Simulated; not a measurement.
# HgSe (model structure): what the settings do to the optical spectrum, part 2 of 2

Settings are changed, step by step, from a base run on HgSe (model structure). The cell was made here by substitution or stacking, whether or not such a phase is known.

DFT, PBE, plane-wave PAW, default files, scalar-relativistic, independent-particle optical response without local fields.

So far. Step 5 (Hybrid HSE06): Against “PBE on a coarse mesh, 5×5×1”: The static polarisability goes from 5.83 to 3.26 Å and the least direct gap goes from 0.480 to 1.35 eV, at 158 times that run's time. Step 6 (Line width, 0.2 eV): The static polarisability goes from 4.91 to 4.93 Å, the least direct gap stays at 0.498 eV, the onset goes from 1.26 to 1.19 eV and the strongest peak goes from 6.14 to 6.02 eV, at about the same cost.

In doubt: masses and optical values from hybrid runs of this build are listed as unsure, which bears on optical spectra.

## (7) Scissors of 0.8 eV (continued)

The absorbance of the free sheet has structure finer than the step of the table below, so its rows give means over 0.5 eV, whole bins alone (the curve runs from 0 to 10 eV). Peaks (eV: height): base run 2.60: 17.1, 6.15: 21.4, 7.75: 11.8; scissors of 0.8 eV 3.40: 21.1, 6.95: 23.4, 8.55: 12.8.

The runs together. Table of absorbance of the free sheet by photon energy; means over each step:

```csv
photon energy (eV),base run (%),scissors of 0.8 eV (%)
0.5,0,0
1.0,0.0130,0
1.5,2.46,2.7e-4
2.0,5.72,1.21
2.5,14.0,4.57
3.0,7.55,12.2
3.5,4.37,15.7
4.0,3.22,7.12
4.5,2.43,4.60
5.0,4.39,3.41
5.5,13.1,3.07
6.0,18.8,7.99
6.5,11.3,18.3
7.0,8.77,18.3
7.5,7.18,11.1
8.0,9.53,8.14
8.5,6.79,9.40
9.0,4.76,9.38
9.5,2.57,6.49
```

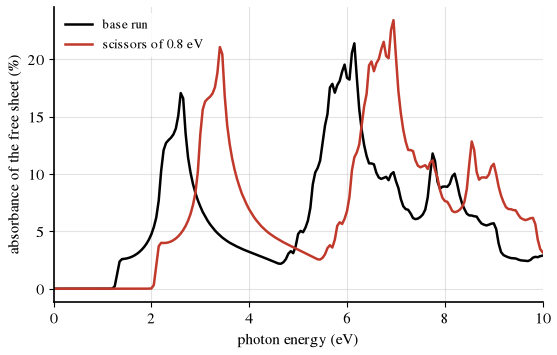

Absorbance of the free sheet against photon energy.

The static polarisability goes from 4.91 to 3.88 Å, the least direct gap goes from 0.498 to 1.30 eV, the onset goes from 1.26 to 2.06 eV and the strongest peak goes from 6.14 to 6.94 eV, at about the same cost.

## (8) A changed input

In this try the input is made faulty on purpose, to show what that does.

input.yaml reads:

```yaml
crystal:
  lattice:
    - [4.5620580743, 0.0, 0.0]
    - [0.0, 4.5620580743, 0.0]
    - [0.0, 0.0, 18.23]
  atoms:
    - { symbol: Hg, position: [0.0, 0.5, 0.5] }
    - { symbol: Hg, position: [0.5, 0.0, 0.5] }
    - { symbol: Se, position: [0.0, 0.0, 0.4113927681] }
    - { symbol: Se, position: [0.5, 0.5, 0.5886072319] }
kpoints:
  mp_grid: { grid: [6, 6, 1] }
scf:
  occupations: { method: fixed }
  max_iter: 60
hamiltonian:
  xc: pbe
  pseudopotentials: { kind: paw }
output:
  optics:
    e_range: [0, 10]
    de: 0.5
    sigma: 0.05
    nscf_kmesh: { grid: [10, 10, 1] }
    bands: { spectra_wanted_up_to: 10 }
```

Run with:

```
$ dft run input.yaml --threads 4 --pin off --max-ram 8192MiB --backend cpu --events-out ev --progress --plain --runs-dir out
```

Numbers of over 12 decimals in the logs are rounded to 6 here.

The program printed:

```text
[...]
Crystal: 4 atoms, lattice volume = 379.410 Å³
Basis set: ecut = 420 eV, 7421 PW (Γ)
Bands: 44, of which v1, the nominal top of the filled ones, is band 36 counted from 1 (35 counted from 0)
Symmetry: 16 space group operations
[...]
k-points: 10 of 36
[...]
SCF iter   1: F=—  HF=-38564.999555 eV  |F-HF|=—  |Δ(HF+E_count)|=         —  Δρ=2.18e-3  dr2=3.28e-2  ethr=1.77e-3  ⟨swp⟩=5.1  Hψ=1544  notcnv=0  defer=58
[...]
SCF iter  10: F=-38564.996379 eV  HF=-38564.996379 eV  |F-HF|=2.18e-11  |Δ(HF+E_count)|=  2.91e-11  Δρ=2.72e-8  dr2=3.07e-12  ethr=1.00e-12  ⟨swp⟩=17.6  Hψ=2154  notcnv=0
SCF 1 converged in 10 iterations: F = -38564.996379 eV  dr2 = 3.07e-12
[...]
NSCF: frozen V_eff on 21 k-points
[...]
output.optics: what the bands over the 72 summed would add to eps1, eps2 and the energy-loss function is held between a lower and an upper bound (12 Lanczos steps). eps1, eps2 and their loss function (loss_summed_bands) are given on every row as the summed bands alone make them. Along an axis, on a row where the two bounds hold the loss function to about 1 % of the greater of itself and 0.5 % of |1/eps|, its cell (loss_completed) is given, with the completed eps1 and eps2 that it is formed of (a cell that is left empty reads nan in the table and null in the record). The two bounds hold it so along every axis on all 21 rows up to 10.000 eV. [rest of the remark cut]
SCF converged after 10 iterations
Free energy (F): -38564.996379 eV
[...]
Internal energy: -38564.996379 eV  (E = F + TS)
E sigma→0 (E₀):  -38564.996379 eV
Fermi energy:    -1.612188 eV
[...]
--- Band table (eV; the first three rows and the last of 10) ---
  k-point 0: bands = [... 32 lower, -3.3011, -1.8682, -1.6122, -1.6122, -1.1140, -0.3112, 1.6605, 3.8943, ... 4 higher]
  k-point 1: bands = [... 32 lower, -3.0804, -1.9638, -1.9169, -1.6563, -0.4836, -0.0105, 2.2988, 3.6001, ... 4 higher]
  k-point 2: bands = [... 32 lower, -2.5990, -2.3324, -2.1037, -1.8132, -0.1096, 0.2370, 3.4727, 4.1309, ... 4 higher]
  k-point 9: bands = [... 32 lower, -3.5228, -3.5228, -3.3330, -3.3330, 1.3086, 1.3086, 2.4542, 2.4542, ... 4 higher]
```

Run time: 25 s. Hardware: 4 threads of Intel Xeon Platinum 8559C (Emerald Rapids), shared host; peak memory 1.5 GiB; 94 s of CPU time.

The run finished. A setting was moved off its sound value on purpose, so it serves as a test and not as the result.

The fault put into the input: rows far coarser than the lines (output.optics.de = 0.5).

The base run's input doesn't have this fault.

## (9) Runs side by side

Missteps, static runs and runs along another axis are left out of this table.

Times are for 4 threads of Intel Xeon Platinum 8559C (Emerald Rapids), shared host. The series side by side:

```csv
no.,run,least direct gap on the mesh (eV),static polarisability along x (Å),time,memory (GiB)
1,spectrum,0.4982,4.915,25 s,1.6
2,"PBE on a coarse mesh, 5×5×1 (k not converged)",0.4801,5.828,3.2 s,0.81
3,hybrid HSE06 (k not converged),1.354,3.264,8.4 min,4.5
4,"line width, 0.2 eV",0.4982,4.929,23 s,1.6
5,scissors of 0.8 eV,1.298,3.884,24 s,1.5
```

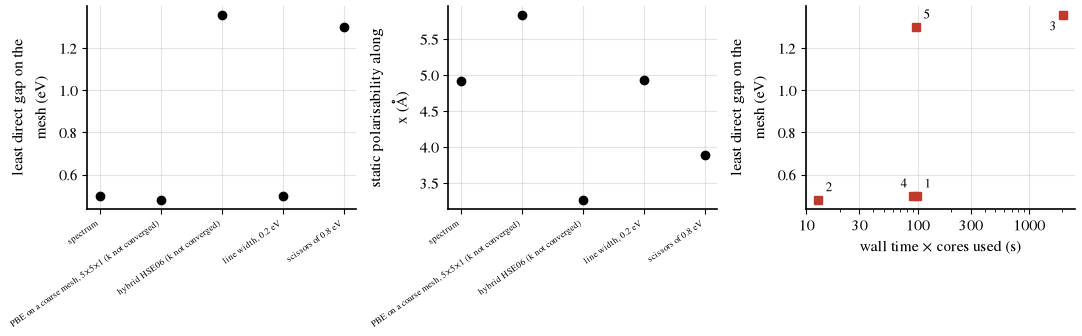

The series as plots; the last panel sets the first result against cost, with the runs numbered as in the table.

## (10) Results

```json
{
  "static polarisability along x": "4.91 Å",
  "onset (0.5 % absorbance, or the direct gap if higher)": "1.26 eV",
  "strongest absorbance peak": "6.14 eV",
  "peak absorbance": "21.5 %"
}
```

In words: The static polarisability, missteps apart, moves most in “hybrid HSE06, against PBE on a coarse mesh, 5×5×1” (-44 %), “scissors of 0.8 eV” (-21 %) and “PBE on a coarse mesh, 5×5×1” (+19 %). It changes by under 1 % in “line width, 0.2 eV”. The absorbance passes 0.5 % only at 1.26 eV, 0.77 eV above the least direct gap: the lowest transitions are weak or forbidden for this polarisation, or few states take part. Across the runs of step 9 the least direct gap on the mesh runs from 0.480 eV (PBE on a coarse mesh, 5×5×1 (k not converged)) to 1.35 eV (hybrid HSE06 (k not converged)), while the wall time spans a factor of 158. Excitons and phonon-assisted transitions are missing, and so are local fields; PBE gaps are as a rule too small, which pulls the onset down and the polarisability up, while the missing spin-orbit coupling works the other way with such heavy atoms. In the base run ε includes the program's bounded estimate of what the bands above those summed add. Spin-orbit coupling is left out although heavy atoms are present. In the base run the cell is 18.2 Å high, and the in-plane polarisability is (ε − 1) times that height over 4π; a run in another cell uses its own height.

[Logs are printed without paths, hosts, clocks, repeated set-up lines and the standing remarks that a program may print on its own settings, such as how far it seeks lower states.]

[Hosts, paths, dates, database ids (printed as entryN), source tags and the programs' standing remarks are cut or masked in the printed files.]
